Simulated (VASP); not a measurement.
**Native point defects of ZnAu**

Aim: formation energies of the vacancies and antisites of ZnAu, in the two limits of its composition. The start is a cell from a database of measured crystal structures.

Main program and level: VASP 6.6.1; PBEsol; plane waves and PAW (Au, Zn), in the first sound run; inputs show where later runs differ.

## 1. The host crystal

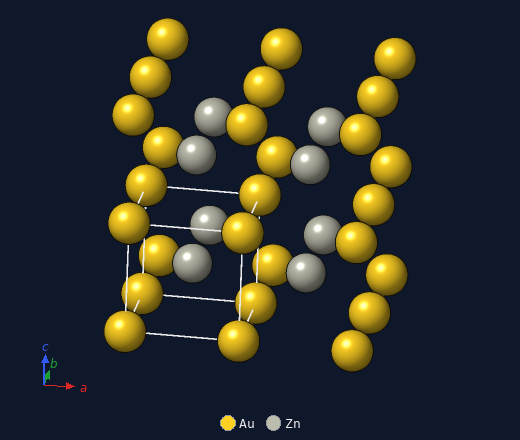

The starting structure, seen slightly off an axis (gold yellow, zinc light grey). 2×2×2 cells are drawn. Some periodic images of atoms are drawn too.

## 2. Relaxing the host crystal

The later steps need the crystal at this functional's own lattice; a raised cutoff keeps the stress reliable while the cell changes.

Input file INCAR:

```
SYSTEM = ZnAu
PREC = Accurate
ENCUT = 360
EDIFF = 1E-06
NELM = 120
ISMEAR = 1
SIGMA = 0.15
LREAL = .FALSE.
ALGO = Normal
GGA = PS
NBANDS = 17
LASPH = .TRUE.
LORBIT = 11
LWAVE = .FALSE.
LCHARG = .FALSE.
KPAR = 8
IBRION = 2
NSW = 40
ISIF = 3
EDIFFG = -0.02
POTIM = 0.4
```

Input file POSCAR:

```
ZnAu
1.0
    3.1470000000      0.0000000000      0.0000000000
    0.0000000000      3.1470000000      0.0000000000
    0.0000000000      0.0000000000      3.1470000000
Au Zn
1 1
Direct
    0.0000000000      0.0000000000      0.0000000000
    0.5000000000      0.5000000000      0.5000000000
```

Input file KPOINTS:

```
Automatic mesh
0
Gamma
10 10 10
0 0 0
```

Potentials, in the order of the species: Au and Zn (PBE family, release 64).

Started as:

```sh
$ mpirun -np 8 vasp_std
```

Output:

```text
[banner, memory and clock lines left out]
running    8 mpi-ranks, on    1 nodes
 distrk:  each k-point on    1 cores,    8 groups
 distr:  one band on    1 cores,    1 groups

 POSCAR found type information on POSCAR AuZn
 POSCAR found :  2 types and       2 ions
|                                                                             |
|           W    W    AA    RRRRR   N    N  II  N    N   GGGG   !!!           |
|           W    W   A  A   R    R  NN   N  II  NN   N  G    G  !!!           |
|           W    W  A    A  R    R  N N  N  II  N N  N  G       !!!           |
|           W WW W  AAAAAA  RRRRR   N  N N  II  N  N N  G  GGG   !            |
|           WW  WW  A    A  R   R   N   NN  II  N   NN  G    G                |
|           W    W  A    A  R    R  N    N  II  N    N   GGGG   !!!           |
|                                                                             |
|     For optimal performance we recommend to set                             |
|       NCORE = 2 up to number-of-cores-per-socket                            |
|     NCORE specifies how many cores store one orbital (NPAR=cpu/NCORE).      |
|     This setting can greatly improve the performance of VASP for DFT.       |
|     The default, NCORE=1 might be grossly inefficient on modern             |
|     multi-core architectures or massively parallel machines. Do your        |
|     Unfortunately you need to use the default for GW and RPA                |
|     calculations (for HF NCORE is supported but not extensively tested      |
|     yet).                                                                   |
|                                                                             |

|                                                                             |
|               ----> ADVICE to this user running VASP <----                  |
|                                                                             |
|     You enforced a specific xc type in the INCAR file but a different       |
|     [... a line on the potential file left out ...]
|     I HOPE YOU KNOW WHAT YOU ARE DOING!                                     |
|                                                                             |

 LDA part: xc-table for (Slater+PW92), standard interpolation
 POSCAR, INCAR and KPOINTS ok, starting setup
 FFT: planning ... GRIDC
 FFT: planning ... GRID_SOFT
 FFT: planning ... GRID
 WAVECAR not read
 entering main loop
       N       E                     dE             d eps       ncg     rms          rms(c)
DAV:   1     0.102223826157E+03    0.10222E+03   -0.94034E+03  1960   0.136E+03
DAV:   2    -0.307350377160E+01   -0.10530E+03   -0.10123E+03  1995   0.266E+02
DAV:   3    -0.649671276032E+01   -0.34232E+01   -0.34068E+01  2070   0.567E+01
DAV:   4    -0.652323145163E+01   -0.26519E-01   -0.26514E-01  2251   0.436E+00
DAV:   5    -0.652351993739E+01   -0.28849E-03   -0.28848E-03  2072   0.473E-01    0.872E+00
DAV:   6    -0.598972717974E+01    0.53379E+00   -0.16359E+00  2035   0.149E+01    0.534E+00
DAV:   7    -0.596018358815E+01    0.29544E-01   -0.35423E-02  2649   0.372E+00    0.287E+00
DAV:   8    -0.594978665945E+01    0.10397E-01   -0.88036E-03  2045   0.993E-01    0.132E-01
DAV:   9    -0.594979513266E+01   -0.84732E-05   -0.38081E-04  2391   0.287E-01    0.656E-02
DAV:  10    -0.594980058108E+01   -0.54484E-05   -0.35716E-05  2386   0.728E-02    0.197E-02
DAV:  11    -0.594980048325E+01    0.97824E-07   -0.45398E-06  1956   0.371E-02
   1 F= -.59498005E+01 E0= -.59498048E+01  d E =-.594980E+01
 curvature:   0.00 expect dE= 0.000E+00 dE for cont linesearch  0.000E+00
 trial: gam= 0.00000 g(F)=  0.000E+00 g(S)=  0.205E-01 ort = 0.000E+00 (trialstep = 0.100E+01)
 search vector abs. value=  0.205E-01
 bond charge predicted
       N       E                     dE             d eps       ncg     rms          rms(c)
DAV:   1    -0.631789587802E+01   -0.36810E+00   -0.46462E+00  2027   0.370E+01    0.400E+00
DAV:   2    -0.597993950179E+01    0.33796E+00   -0.97973E-01  2158   0.248E+01    0.129E+00
DAV:   3    -0.596073280969E+01    0.19207E-01   -0.47636E-02  1930   0.292E+00    0.848E-01
DAV:   4    -0.595605132019E+01    0.46815E-02   -0.19144E-03  2810   0.165E+00    0.472E-01
DAV:   5    -0.595355582616E+01    0.24955E-02   -0.14883E-03  2428   0.860E-01    0.359E-02
DAV:   6    -0.595356633683E+01   -0.10511E-04   -0.26881E-04  2039   0.222E-01    0.147E-02
DAV:   7    -0.595356755736E+01   -0.12205E-05   -0.42083E-06  2099   0.654E-02    0.457E-03
DAV:   8    -0.595356743887E+01    0.11849E-06   -0.12941E-06  1064   0.145E-02
   2 F= -.59535674E+01 E0= -.59535294E+01  d E =-.376696E-02
 trial-energy change:   -0.003767  1 .order   -0.003566   -0.020483    0.013350
 step:   0.6138(harm=  0.6054)  dis= 0.00000  next Energy=    -5.956134 (dE=-0.633E-02)
 bond charge predicted
       N       E                     dE             d eps       ncg     rms          rms(c)
DAV:   1    -0.600920530554E+01   -0.55638E-01   -0.69843E-01  1991   0.150E+01    0.152E+00
DAV:   2    -0.596031963589E+01    0.48886E-01   -0.13606E-01  2181   0.800E+00    0.558E-01
DAV:   3    -0.595718053098E+01    0.31391E-02   -0.53409E-03  1940   0.716E-01    0.358E-01
DAV:   4    -0.595623527868E+01    0.94525E-03   -0.48057E-04  2738   0.665E-01    0.109E-01
DAV:   5    -0.595609910935E+01    0.13617E-03   -0.16455E-04  2025   0.135E-01    0.103E-02
DAV:   6    -0.595610015244E+01   -0.10431E-05   -0.99619E-06  2006   0.375E-02    0.544E-03
DAV:   7    -0.595610067332E+01   -0.52088E-06   -0.51296E-07  1016   0.364E-02
   3 F= -.59561007E+01 E0= -.59560814E+01  d E =-.630019E-02
 curvature:  -0.30 expect dE=-0.656E-05 dE for cont linesearch -0.656E-05
 trial: gam=-0.03147 g(F)=  0.385E-63 g(S)=  0.217E-04 ort = 0.666E-03 (trialstep = 0.923E+00)
 search vector abs. value=  0.230E-07
 reached required accuracy - stopping structural energy minimisation
```

It took 7 s on 8 MPI ranks of AMD EPYC 7R43, shared host; peak memory 0.89 GiB.

Lines that name or quote the potential files are left out of all logs, and their timing lines are given in words.

Parts of OUTCAR (step 2):

```text
ion  position               nearest neighbor table
   1  0.000  0.000  0.000-   2 2.73   2 2.73   2 2.73   2 2.73   2 2.73   2 2.73   2 2.73   2 2.73

  LATTYP: Found a simple cubic cell.
 ALAT       =     3.1470000000

 Subroutine GETGRP returns: Found 48 space group operations
 (whereof 48 operations were pure point group operations)

The static configuration has the point symmetry O_h .

 Found     56 irreducible k-points:

   k-points           NKPTS =     56   k-points in BZ     NKDIM =     56   number of bands    NBANDS=     17

   dimension x,y,z NGX =    20 NGY =   20 NGZ =   20
   dimension x,y,z NGXF=    40 NGYF=   40 NGZF=   40

   ENCUT  =  360.0 eV  26.46 Ry    5.14 a.u.   4.87  4.87  4.87*2*pi/ulx,y,z

   NELECT =      23.0000    total number of electrons

 k-points in reciprocal lattice and weights: Automatic mesh
   0.00000000  0.00000000  0.00000000       0.001
   0.10000000  0.00000000  0.00000000       0.006
   0.20000000  0.00000000  0.00000000       0.006
   0.30000000  0.00000000  0.00000000       0.006
   0.40000000  0.00000000  0.00000000       0.006
   0.50000000  0.00000000  0.00000000       0.003
   0.10000000  0.10000000  0.00000000       0.012
   0.20000000  0.10000000  0.00000000       0.024
   0.30000000  0.10000000  0.00000000       0.024
[...]
0.50000000  0.50000000  0.40000000       0.006
   0.50000000  0.50000000  0.50000000       0.001

 average (electrostatic) potential at core
       1 -66.9781       2 -32.4276

 E-fermi :   7.2004

 k-point     1 :       0.0000    0.0000    0.0000
  band No.  band energies     occupation
    ...
      7       1.6853      2.00000
      8       1.6853      2.00000
      9       3.4118      2.00000
     10       3.4118      2.00000
     11       3.4118      2.00000
     12      12.1596      0.00000
     13      12.1596      0.00000
     14      12.1596      0.00000
     15      16.2641      0.00000
     16      19.4552      0.00000
    ...

 k-point     2 :       0.1000    0.0000    0.0000
  band No.  band energies     occupation
    ...
      7       1.6527      2.00000
      8       1.7327      2.00000
      9       3.2717      2.00000
     10       3.2717      2.00000
     11       3.3957      2.00000
     12      10.8863      0.00000
     13      12.5022      0.00000
     14      12.5022      0.00000
     15      16.9857      0.00000
     16      19.2546      0.00000
    ...

 k-point     3 :       0.2000    0.0000    0.0000
  band No.  band energies     occupation
    ...
      7       1.5612      2.00000
      8       1.8546      2.00000
      9       2.9323      2.00000
     10       2.9323      2.00000
     11       3.3531      2.00000
     12       8.7216     -0.00000
     13      13.4498      0.00000
     14      13.4498      0.00000
     15      17.5575      0.00000
     16      18.7594      0.00000
    ...

  Total       -0.0193473     -0.0193473     -0.0193473     -0.0000000      0.0000000     -0.0000000
  in kB       -1.0159055     -1.0159055     -1.0159055     -0.0000000      0.0000000     -0.0000000
  external PRESSURE =      -1.0159055 kB  Pullay stress =       0.0000000 kB

  energy-cutoff  :      360.00
  volume of cell :       30.51
      direct lattice vectors                 reciprocal lattice vectors
     3.124826382 -0.000000000  0.000000000     0.320017779  0.000000000  0.000000000
    -0.000000000  3.124826382  0.000000000     0.000000000  0.320017779  0.000000000
    -0.000000000 -0.000000000  3.124826382    -0.000000000 -0.000000000  0.320017779

 POSITION                                       TOTAL-FORCE (eV/Angst)
 -----------------------------------------------------------------------------------
      0.00000      0.00000      0.00000         0.000000     -0.000000      0.000000
      1.56241      1.56241      1.56241        -0.000000      0.000000      0.000000
 -----------------------------------------------------------------------------------
    total drift:                               -0.000000      0.000000      0.000000

  FREE ENERGIE OF THE ION-ELECTRON SYSTEM (eV)
  ---------------------------------------------------
  free  energy   TOTEN  =        -5.9561006733 eV

  energy  without entropy=       -5.9560428405  energy(sigma->0) =       -5.95608140

 reached required accuracy - stopping structural energy minimisation

 total charge
# of ion       s       p       d       tot
------------------------------------------
    1        0.625   0.411   8.698   9.735
    2        0.528   0.469   9.769  10.766
--------------------------------------------------
tot          1.153   0.881  18.467  20.501

[... 3 further parts left out ...]
```

This run has no spin polarisation. Its electron count is odd, so without a moment it is a metal by construction. The PAW data sets were made with PBE, which is usual practice but a small mismatch for other functionals. The run keeps the 48 symmetry operations of its start, so it cannot find a distortion of lower symmetry.

Step by step:

```csv
step,energy less that of the first step (eV),largest force (eV/Å),pressure (GPa),volume (Å³)
1,0.0000,0.0000,-3.06,31.17
2,-0.0038,0.0000,2.06,30.11
3,-0.0063,0.0000,-0.10,30.51
```

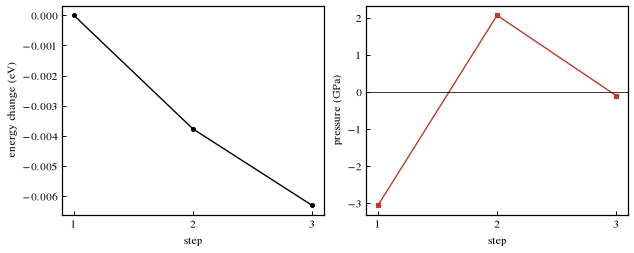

Energy and pressure along the relaxation.

```csv
"conventional cell, symmetrised",before,after,change
a (Å),3.147,3.125,-0.7 %
b (Å),3.147,3.125,-0.7 %
c (Å),3.147,3.125,-0.7 %
volume (Å³/atom),15.58,15.26,-2.1 %
```

The relaxed structure:

```xyz
2
Lattice="3.1248 0.0000 0.0000 0.0000 3.1248 0.0000 0.0000 0.0000 3.1248" Properties=species:S:1:pos:R:3 pbc="T T T"
Au    0.0000    0.0000    0.0000
Zn    1.5624    1.5624    1.5624
```

Numbers from this step:

```
electronic cycles   : 26
electrons           : 23
free energy (TOTEN) : -5.956 eV
Fermi energy        : 7.200 eV
metallic            : yes
```

The run ended after 3 ionic steps, 0.006 eV below its first step, once forces and stress met EDIFFG = -0.02.

(Part 1 of 6 ends here.)

[Lines on the potential files, build, host, timing and source positions are cut from VASP's logs without a mark.]

[Logs are printed without paths, hosts, clocks, repeated set-up lines and the standing remarks that a program may print on its own settings, such as how far it seeks lower states.]

[Hosts, paths, dates, database ids (printed as entryN), source tags and the programs' standing remarks are cut or masked in the printed files.]

[Runs that stopped without an error message from VASP are left out.]

[In band tables of VASP the shares of atoms and orbitals are scaled to a sum of 1 inside the atoms' spheres.]
